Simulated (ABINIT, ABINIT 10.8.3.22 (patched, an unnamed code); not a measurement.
# A GW chain in ABINIT: RbBr (Pm-3m)

Aim: the G0W0 gap of RbBr (Pm-3m) on LDA, step by step.

Calculated with ABINIT 10.8.3.22 (patched build); LDA and many-body steps on it, plane waves.

### 1. The structure

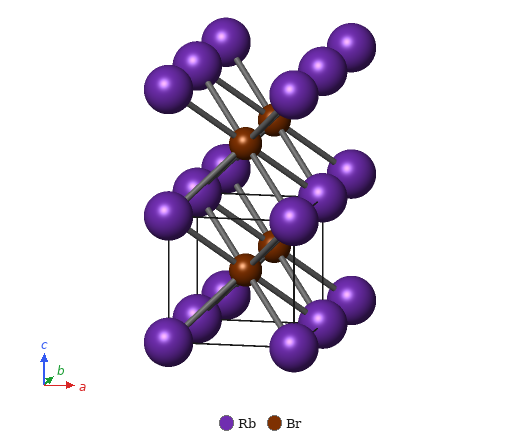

Start, viewed slightly off an axis; rubidium purple, bromine brown. 1×2×2 cells are drawn. Some periodic images of atoms are drawn too.

The cell and positions are those that the Materials Project relaxed with its own functionals (PBE, PBE+U or r2SCAN), kept fixed. This is not the form that RbBr usually takes at ambient conditions.

### 2. Ground state

This step: ABINIT 10.8.3.22 (patched build); DFT, LDA, plane waves, norm-conserving pseudopotentials.

The ground-state density comes first.

run.abi

```
acell 3*1.0 Angstrom
rprim 
  4.126077300000 0.000000000000 0.000000000000
  0.000000000000 4.126077300000 0.000000000000
  0.000000000000 0.000000000000 4.126077300000
ntypat 2
znucl 37 35
natom 2
typat 1 2
xred 
  0.000000000000 0.000000000000 0.000000000000
  0.500000000000 0.500000000000 0.500000000000
pp_dirpath "pseudos"
pseudos "Rb.upf, Br.upf"
ecut 18
ngkpt 6 6 6
nshiftk 1
shiftk 0 0 0
kptopt 1
chksymbreak 0
nband 13
occopt 1
tolvrs 1e-10
nstep 60
prtwf 0
optforces 0
optstress 0
indata_prefix "in"
outdata_prefix "out"
tmpdata_prefix "tmp"
```

On the command line:

```bash
abinit run.abi > log
```

Numbers of over 12 decimals in the logs are rounded to 6 here.

The program printed:

```text
.Version 10.8.3.22 of ABINIT. v10.8.2 released Aug 2026.

 Symmetries : space group Pm -3 m (#221); Bravais cP (primitive cubic)
================================================================================
 Values of the parameters that define the memory need of the present run
     intxc =       0    ionmov =       0      iscf =       7    lmnmax =       6
     lnmax =       6     mgfft =      30  mpssoang =       3    mqgrid =    3001
     natom =       2  nloc_mem =       1    nspden =       1   nspinor =       1
    nsppol =       1      nsym =      48    n1xccc =    2501    ntypat =       2
    occopt =       1   xclevel =       1
-    mband =          13        mffmem =           1         mkmem =          20
       mpw =        1755          nfft =       27000          nkpt =          20
================================================================================
  Rough estimation (10% accuracy) of disk space for files :
================================================================================

--------------------------------------------------------------------------------
------------- Echo of variables that govern the present computation ------------
--------------------------------------------------------------------------------
 -outvars: echo values of preprocessed input variables --------
            acell      1.8897261259E+00  1.8897261259E+00  1.8897261259E+00 Bohr

      chksymbreak           0
             ecut      1.80000000E+01 Hartree
-          fftalg         112

              ixc       -1012
              kpt      0.00000000E+00  0.00000000E+00  0.00000000E+00
                       1.66666667E-01  0.00000000E+00  0.00000000E+00
                       3.33333333E-01  0.00000000E+00  0.00000000E+00
                       5.00000000E-01  0.00000000E+00  0.00000000E+00
                       1.66666667E-01  1.66666667E-01  0.00000000E+00
                       3.33333333E-01  1.66666667E-01  0.00000000E+00
                       5.00000000E-01  1.66666667E-01  0.00000000E+00
                       3.33333333E-01  3.33333333E-01  0.00000000E+00
                       5.00000000E-01  3.33333333E-01  0.00000000E+00
   [... 9 further rows ...]
                       5.00000000E-01  5.00000000E-01  3.33333333E-01
                       5.00000000E-01  5.00000000E-01  5.00000000E-01
         kptrlatt        6    0    0      0    6    0      0    0    6
          kptrlen      4.67829364E+01
P           mkmem          20
            natom           2
            nband          13
            ngfft          30      30      30
             nkpt          20
            nstep          60
             nsym          48
           ntypat           2
              occ      2.000000  2.000000  2.000000  2.000000  2.000000  2.000000
                       2.000000  2.000000  0.000000  0.000000  0.000000  0.000000
                       0.000000
        optforces           0
        optstress           0
            prtwf           0
            rprim      4.1260773000E+00  0.0000000000E+00  0.0000000000E+00
[...]
spgroup         221

           tolvrs      1.00000000E-10

             xred      0.0000000000E+00  0.0000000000E+00  0.0000000000E+00
[...]
znucl       37.00000   35.00000

================================================================================

 chkinp: Checking input parameters for consistency.

================================================================================
== DATASET  1 ==================================================================
-   mpi_nproc: 1, omp_nthreads: -1 (-1 if OMP is not activated)

--- !DatasetInfo
iteration_state: {dtset: 1, }
dimensions: {natom: 2, nkpt: 20, mband: 13, nsppol: 1, nspinor: 1, nspden: 1, mpw: 1755, }
cutoff_energies: {ecut:  18.0, pawecutdg:  -1.0, }
electrons: {nelect:   1.60000000E+01, charge:   0.00000000E+00, occopt:   1.00000000E+00, tsmear:   1.00000000E-02, }

 Real(R)+Recip(G) space primitive vectors, cartesian coordinates (Bohr,Bohr^-1):
 R(1)=  7.7971561  0.0000000  0.0000000  G(1)=  0.1282519  0.0000000  0.0000000
 R(2)=  0.0000000  7.7971561  0.0000000  G(2)=  0.0000000  0.1282519  0.0000000
 R(3)=  0.0000000  0.0000000  7.7971561  G(3)=  0.0000000  0.0000000  0.1282519
 Unit cell volume ucvol=  4.7403312E+02 bohr^3
 Angles (23,13,12)=  9.00000000E+01  9.00000000E+01  9.00000000E+01 degrees

 getcut: wavevector=  0.0000  0.0000  0.0000  ngfft=  30  30  30
         ecut(hartree)=     18.000   => boxcut(ratio)=   2.01458

--- Pseudopotential description ------------------------------------------------
- Rb Generated using ONCVPSP code by D. R. Hamann
- 37.00000   9.00000  180309                  znucl, zion, pspdat
12 -1012 2 -1 2226                            pspcod,pspxc,lmax,lloc,mmax
     nproj     2     2     2
  pspatm : epsatm=   34.43095479
         --- l  ekb(1:nproj) -->
[...]
pspatm: atomic psp has been read  and splines computed

- Br Generated using ONCVPSP code by D. R. Hamann
- 35.00000   7.00000  180309                  znucl, zion, pspdat
12 -1012 2 -1 1084                            pspcod,pspxc,lmax,lloc,mmax
     nproj     2     2     2
  pspatm : epsatm=   10.24179696
         --- l  ekb(1:nproj) -->
[...]
2    2.423121    0.400160
 pspatm: atomic psp has been read  and splines computed

   7.14764028E+02                                ecore*ucvol(ha*bohr**3)
--------------------------------------------------------------------------------

_setup2: Arith. and geom. avg. npw (full set) are    1728.764    1728.734

================================================================================

--- !BeginCycle
iteration_state: {dtset: 1, }
solver: {iscf: 7, nstep: 60, nline: 4, wfoptalg: 0, }
tolerances: {tolvrs: 1.00E-10, }

     iter   Etot(hartree)      deltaE(h)  residm     vres2
 ETOT  1  -43.000826602165    -4.300E+01 4.606E-02 3.148E+01
 ETOT  2  -43.016388675466    -1.556E-02 9.490E-03 6.077E-01
 ETOT  3  -43.016577106660    -1.884E-04 2.394E-03 2.593E-01
 ETOT  4  -43.016624813757    -4.771E-05 1.603E-03 2.471E-03
 ETOT  5  -43.016625107986    -2.942E-07 9.042E-04 1.946E-05
 ETOT  6  -43.016625113833    -5.847E-09 4.504E-04 8.370E-07
 ETOT  7  -43.016625113956    -1.226E-10 6.626E-04 7.684E-09
 ETOT  8  -43.016625113956    -6.040E-13 2.783E-04 1.821E-10
 ETOT  9  -43.016625113957    -3.695E-13 3.627E-04 1.343E-12

 At SCF step    9       vres2   =  1.34E-12 < tolvrs=  1.00E-10 =>converged.

--- !ResultsGS
iteration_state: {dtset: 1, }
comment   : Summary of ground state results
lattice_vectors:
- [  7.7971561,   0.0000000,   0.0000000, ]
- [  0.0000000,   7.7971561,   0.0000000, ]
- [  0.0000000,   0.0000000,   7.7971561, ]
lattice_lengths: [   7.79716,    7.79716,    7.79716, ]
lattice_angles: [ 90.000,  90.000,  90.000, ] # degrees, (23, 13, 12)
lattice_volume:   4.7403312E+02
convergence: {deltae: -3.695E-13, res2:  1.343E-12, residm:  3.627E-04, diffor:  0.000E+00, }
etotal    :  -4.30166251E+01
entropy   :   0.00000000E+00
fermie    :  -2.27857839E-03
cartesian_stress_tensor: null
pressure_GPa: null
xred      :
- [  0.0000E+00,   0.0000E+00,   0.0000E+00, Rb]
- [  5.0000E-01,   5.0000E-01,   5.0000E-01, Br]
cartesian_forces: null
force_length_stats: {min: null, max: null, mean: null, }

 Integrated electronic density in atomic spheres:
 ------------------------------------------------
 Atom  Sphere_radius  Integrated_density
    1        2.00000          6.03464339
    2        2.00000          4.25949508
================================================================================

 ----iterations are completed or convergence reached----

 Mean square residual over all n,k,spin=   52.335E-07; max=  36.265E-05
 reduced coordinates (array xred) for    2 atoms
       0.000000000000      0.000000000000      0.000000000000
       0.500000000000      0.500000000000      0.500000000000
 rms dE/dt=  0.0000E+00; max dE/dt=  0.0000E+00; dE/dt below (all hartree)
    1       0.000000000000      0.000000000000      0.000000000000
    2       0.000000000000      0.000000000000      0.000000000000

 cartesian coordinates (angstrom) at end:
    1      0.000000     0.000000     0.000000
    2      2.063039     2.063039     2.063039
 length scales=  1.889726125908  1.889726125908  1.889726125908 bohr
              =  1.000000000000  1.000000000000  1.000000000000 angstroms
 prteigrs : about to open file out_EIG
 Fermi (or HOMO) energy (hartree) =  -0.00228   Average Vxc (hartree)=  -0.31587
 Eigenvalues (hartree) for nkpt=  20  k points:
 kpt#   1, nband= 13, wtk=  0.00463, kpt=  0.0000  0.0000  0.0000 (reduced coord)
  -0.92222   -0.46889   -0.33326   -0.33326   -0.33326   -0.00811   -0.00811   -0.00811
   0.13270    0.19317    0.19317    0.35873    0.35873
 prteigrs : prtvol=0 or 1, do not print more k-points.

--- !EnergyTerms
iteration_state     : {dtset: 1, }
comment             : Components of total free energy in Hartree
kinetic             :  1.16602169788185E+01
hartree             :  6.12902229057376E+00
xc                  : -1.22222242491297E+01
Ewald energy        : -3.01323072321260E+01
psp_core            :  1.50783564460506E+00
local_psp           : -2.10652172677497E+01
non_local_psp       :  1.10604872105152E+00
total_energy        : -4.30166251139566E+01
total_energy_eV     : -1.17054200097444E+03
band_energy         : -4.98226988850056E+00

== END DATASET(S) ==============================================================
================================================================================

 -outvars: echo values of variables after computation  --------
           etotal     -4.3016625114E+01
            nband          13
             nkpt          20
          spgroup         221
 [... the other variables as echoed above ...]

 Calculation completed.
```

Wall time 8.6 s (1 MPI rank of Arm Neoverse V2, shared host); peak memory 0.06 GiB.

This step gave:

```yaml
total_energy: -1170.5420 eV
gap: 3.673 eV
k_of_the_valence_top: 0.5, 0.5, 0
k_of_the_conduction_bottom: 0, 0, 0
least_direct_gap: 3.832 eV
```

The gap is indirect, with the least direct gap 0.16 eV higher.

### 3. Bands along the symmetry lines

The cheap functional maps the bands first; the places of the edges decide which points the dearer methods must see.

run.abi

```
acell 3*1.0 Angstrom
rprim 
  4.126077300000 0.000000000000 0.000000000000
  0.000000000000 4.126077300000 0.000000000000
  0.000000000000 0.000000000000 4.126077300000
ntypat 2
znucl 37 35
natom 2
typat 1 2
xred 
  0.000000000000 0.000000000000 0.000000000000
  0.500000000000 0.500000000000 0.500000000000
pp_dirpath "pseudos"
pseudos "Rb.upf, Br.upf"
ecut 18
iscf -2
irdden 1
kptopt 0
nkpt 50
kpt 
  0.00000000 0.00000000 0.00000000
  0.00000000 0.06250000 0.00000000
  0.00000000 0.12500000 0.00000000
  0.00000000 0.18750000 0.00000000
  0.00000000 0.25000000 0.00000000
  0.00000000 0.31250000 0.00000000
  0.00000000 0.37500000 0.00000000
  0.00000000 0.43750000 0.00000000
  0.00000000 0.50000000 0.00000000
  0.06250000 0.50000000 0.00000000
  0.12500000 0.50000000 0.00000000
  0.18750000 0.50000000 0.00000000
  0.25000000 0.50000000 0.00000000
  0.31250000 0.50000000 0.00000000
  0.37500000 0.50000000 0.00000000
  0.43750000 0.50000000 0.00000000
  0.50000000 0.50000000 0.00000000
  0.43750000 0.43750000 0.00000000
  0.37500000 0.37500000 0.00000000
  0.31250000 0.31250000 0.00000000
  0.25000000 0.25000000 0.00000000
  0.18750000 0.18750000 0.00000000
  0.12500000 0.12500000 0.00000000
  0.06250000 0.06250000 0.00000000
  0.00000000 0.00000000 0.00000000
  0.06250000 0.06250000 0.06250000
  0.12500000 0.12500000 0.12500000
  0.18750000 0.18750000 0.18750000
  0.25000000 0.25000000 0.25000000
  0.31250000 0.31250000 0.31250000
  0.37500000 0.37500000 0.37500000
  0.43750000 0.43750000 0.43750000
  0.50000000 0.50000000 0.50000000
  0.43750000 0.50000000 0.43750000
  0.37500000 0.50000000 0.37500000
  0.31250000 0.50000000 0.31250000
  0.25000000 0.50000000 0.25000000
  0.18750000 0.50000000 0.18750000
  0.12500000 0.50000000 0.12500000
  0.06250000 0.50000000 0.06250000
  0.00000000 0.50000000 0.00000000
  0.50000000 0.50000000 0.50000000
  0.50000000 0.50000000 0.43750000
  0.50000000 0.50000000 0.37500000
  0.50000000 0.50000000 0.31250000
  0.50000000 0.50000000 0.25000000
  0.50000000 0.50000000 0.18750000
  0.50000000 0.50000000 0.12500000
  0.50000000 0.50000000 0.06250000
  0.50000000 0.50000000 0.00000000
istwfk *1
nband 15
nbdbuf 2
tolwfr 1e-08
nstep 40
prtwf 0
prtvol 0
indata_prefix "in"
outdata_prefix "out"
tmpdata_prefix "tmp"
```

On the command line:

```bash
abinit run.abi > log
```

The program printed:

```text
.Version 10.8.3.22 of ABINIT. v10.8.2 released Aug 2026.

 Symmetries : space group Pm -3 m (#221); Bravais cP (primitive cubic)
[... echo of the input left out ...]
== DATASET  1 ==================================================================
-   mpi_nproc: 1, omp_nthreads: -1 (-1 if OMP is not activated)

--- !DatasetInfo
iteration_state: {dtset: 1, }
dimensions: {natom: 2, nkpt: 50, mband: 15, nsppol: 1, nspinor: 1, nspden: 1, mpw: 1755, }
cutoff_energies: {ecut:  18.0, pawecutdg:  -1.0, }
electrons: {nelect:   1.60000000E+01, charge:   0.00000000E+00, occopt:   1.00000000E+00, tsmear:   1.00000000E-02, }

 Real(R)+Recip(G) space primitive vectors, cartesian coordinates (Bohr,Bohr^-1):
 R(1)=  7.7971561  0.0000000  0.0000000  G(1)=  0.1282519  0.0000000  0.0000000
 R(2)=  0.0000000  7.7971561  0.0000000  G(2)=  0.0000000  0.1282519  0.0000000
 R(3)=  0.0000000  0.0000000  7.7971561  G(3)=  0.0000000  0.0000000  0.1282519
 Unit cell volume ucvol=  4.7403312E+02 bohr^3
 Angles (23,13,12)=  9.00000000E+01  9.00000000E+01  9.00000000E+01 degrees

 getcut: wavevector=  0.0000  0.0000  0.0000  ngfft=  30  30  30
         ecut(hartree)=     18.000   => boxcut(ratio)=   2.01458

--- Pseudopotential description ------------------------------------------------
- Rb Generated using ONCVPSP code by D. R. Hamann
- 37.00000   9.00000  180309                  znucl, zion, pspdat
12 -1012 2 -1 2226                            pspcod,pspxc,lmax,lloc,mmax
     nproj     2     2     2
  pspatm : epsatm=   34.43095479
         --- l  ekb(1:nproj) -->
             0    9.016699   -0.508289
             1    3.217695   -0.387021
             2    1.152608   -1.054299
 pspatm: atomic psp has been read  and splines computed

- Br Generated using ONCVPSP code by D. R. Hamann
- 35.00000   7.00000  180309                  znucl, zion, pspdat
12 -1012 2 -1 1084                            pspcod,pspxc,lmax,lloc,mmax
     nproj     2     2     2
  pspatm : epsatm=   10.24179696
         --- l  ekb(1:nproj) -->
[...]
pspatm: atomic psp has been read  and splines computed

--------------------------------------------------------------------------------

================================================================================
 prteigrs : about to open file out_EIG
 Non-SCF case, kpt    1 (  0.00000  0.00000  0.00000), residuals and eigenvalues=
  2.39E-09  4.89E-09  1.55E-09  2.73E-09  6.38E-09  1.12E-09  2.26E-09  4.02E-09
  5.20E-09  3.50E-09  6.43E-09  1.19E-09  9.57E-09  2.92E-08  3.44E-06
 -9.2222E-01 -4.6889E-01 -3.3326E-01 -3.3326E-01 -3.3326E-01 -8.1143E-03
 -8.1143E-03 -8.1143E-03  1.3270E-01  1.9317E-01  1.9317E-01  3.5873E-01
[...]
Non-SCF case, kpt    2 (  0.00000  0.06250  0.00000), residuals and eigenvalues=
  9.84E-09  1.83E-09  1.20E-09  2.92E-09  8.92E-09  2.26E-09  3.48E-09  9.28E-09
[...]
2.38E-09  4.81E-09  2.63E-09  2.90E-09  7.72E-09  2.24E-09  3.76E-09  8.81E-09
  5.98E-09  1.49E-09  5.69E-09  4.03E-09  9.21E-09  6.43E-09  1.88E-06
[...]
Non-SCF case, kpt   49 (  0.50000  0.50000  0.06250), residuals and eigenvalues=
[...]
Non-SCF case, kpt   50 (  0.50000  0.50000  0.00000), residuals and eigenvalues=
[...]
-9.2066E-01 -4.6187E-01 -3.4532E-01 -3.4532E-01 -3.3007E-01 -4.1899E-02
 -4.1899E-02 -2.2786E-03  1.8122E-01  2.1664E-01  2.8405E-01  2.8405E-01
[...]
--- !ResultsGS
iteration_state: {dtset: 1, }
comment   : Summary of ground state results
lattice_vectors:
- [  7.7971561,   0.0000000,   0.0000000, ]
- [  0.0000000,   7.7971561,   0.0000000, ]
- [  0.0000000,   0.0000000,   7.7971561, ]
lattice_lengths: [   7.79716,    7.79716,    7.79716, ]
lattice_angles: [ 90.000,  90.000,  90.000, ] # degrees, (23, 13, 12)
lattice_volume:   4.7403312E+02
convergence: {deltae:  0.000E+00, res2:  0.000E+00, residm:  9.977E-09, diffor:  0.000E+00, }
etotal    :  -4.30166251E+01
entropy   :   0.00000000E+00
fermie    :  -2.27857839E-03
cartesian_stress_tensor: null
pressure_GPa: null
xred      :
- [  0.0000E+00,   0.0000E+00,   0.0000E+00, Rb]
- [  5.0000E-01,   5.0000E-01,   5.0000E-01, Br]
cartesian_forces: null
force_length_stats: {min: null, max: null, mean: null, }

 Integrated electronic density in atomic spheres:
 ------------------------------------------------
 Atom  Sphere_radius  Integrated_density
[...]
================================================================================

 ----iterations are completed or convergence reached----

 Mean square residual over all n,k,spin=   49.158E-10; max=  99.771E-10
 reduced coordinates (array xred) for    2 atoms
       0.000000000000      0.000000000000      0.000000000000
       0.500000000000      0.500000000000      0.500000000000

 cartesian coordinates (angstrom) at end:
    1      0.000000     0.000000     0.000000
    2      2.063039     2.063039     2.063039
 length scales=  1.889726125908  1.889726125908  1.889726125908 bohr
              =  1.000000000000  1.000000000000  1.000000000000 angstroms
 prteigrs : about to open file out_EIG
 Eigenvalues (hartree) for nkpt=  50  k points:
 kpt#   1, nband= 15, wtk=  1.00000, kpt=  0.0000  0.0000  0.0000 (reduced coord)
[...]
kpt#   2, nband= 15, wtk=  1.00000, kpt=  0.0000  0.0625  0.0000 (reduced coord)
[...]
kpt#   3, nband= 15, wtk=  1.00000, kpt=  0.0000  0.1250  0.0000 (reduced coord)
[...]
kpt#  49, nband= 15, wtk=  1.00000, kpt=  0.5000  0.5000  0.0625 (reduced coord)
  -0.92067   -0.46172   -0.34521   -0.34521   -0.33057   -0.04233   -0.04233   -0.00486
   0.18407    0.22123    0.28376    0.28376    0.37987    0.37987    0.42383
 kpt#  50, nband= 15, wtk=  1.00000, kpt=  0.5000  0.5000  0.0000 (reduced coord)
  -0.92066   -0.46187   -0.34532   -0.34532   -0.33007   -0.04190   -0.04190   -0.00228
   0.18122    0.21664    0.28405    0.28405    0.38126    0.38127    0.42120

== END DATASET(S) ==============================================================
================================================================================

 -outvars: echo values of variables after computation  --------
            nband          15
             nkpt          50
          spgroup         221
 [... the other variables as echoed above ...]

 Calculation completed.
```

The job ended after 13 s (1 MPI rank; peak memory 0.07 GiB).

Numbers from this step:

| Property | Result |
| --- | --- |
| gap | 3.673 eV |
| k of the valence top | 0.5, 0.5, 0 |
| k of the conduction bottom | 0, 0, 0 |
| least direct gap | 3.832 eV |

The gap is 3.673 eV, as in the run before at this level.

Electronic bands along the path, in eV, zero at the top of the highest filled band; v1 is the highest filled band, c1 the lowest empty one:

```tsv
point	v4	v3	v2	v1	c1	c2	c3	c4
Γ	-9.01	-0.16	-0.16	-0.16	3.67	5.32	5.32	9.82
X	-8.96	-1.80	-0.24	-0.24	6.62	6.77	7.34	8.49
M	-8.92	-1.08	-1.08	0.00	4.99	5.96	7.79	7.79
Γ	-9.01	-0.16	-0.16	-0.16	3.67	5.32	5.32	9.82
R	-9.25	-1.38	-1.38	-1.38	7.95	7.95	7.95	9.17
X	-8.96	-1.80	-0.24	-0.24	6.62	6.77	7.34	8.49
jump to R	-9.25	-1.38	-1.38	-1.38	7.95	7.95	7.95	9.17
M	-8.92	-1.08	-1.08	0.00	4.99	5.96	7.79	7.79
```

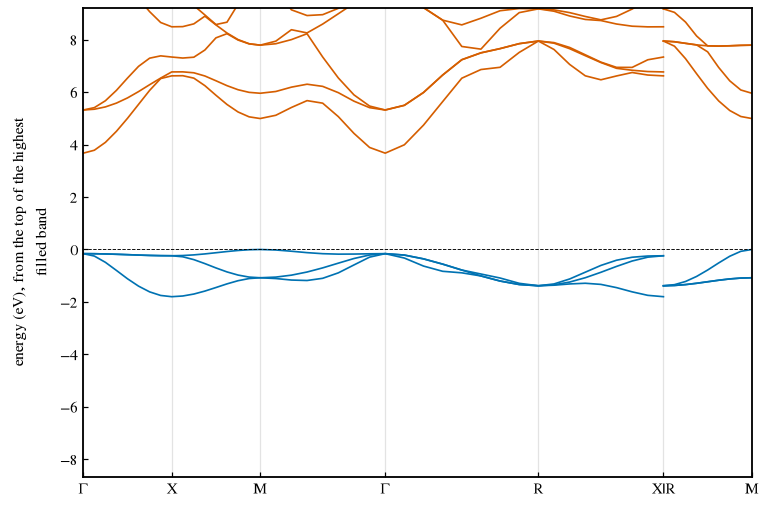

Electronic bands along the path; lines of filled and empty bands in two colours.

[end of part 1 of 2]

[Paths, hosts, dates, memory and timing lines, banners, echoed tables and standing remarks are left out of the program output.]

[Logs are printed without paths, hosts, clocks, repeated set-up lines and the standing remarks that a program may print on its own settings, such as how far it seeks lower states.]

[Runs of the session that timed out or met a known fault of the program may be left out.]

[Hosts, paths, dates, database ids (printed as entryN), source tags and the programs' standing remarks are cut or masked in the printed files.]

[G0W0 gaps are taken among the corrected bands and points alone; a level outside them can change the order at an edge.]

[Where the unnamed code stands beside ABINIT at settings called matched, ABINIT's density can come from a denser mesh and the files from another edition; pairs whose starting gaps differed by over 0.03 eV were left out, so agreement reads better than it is.]
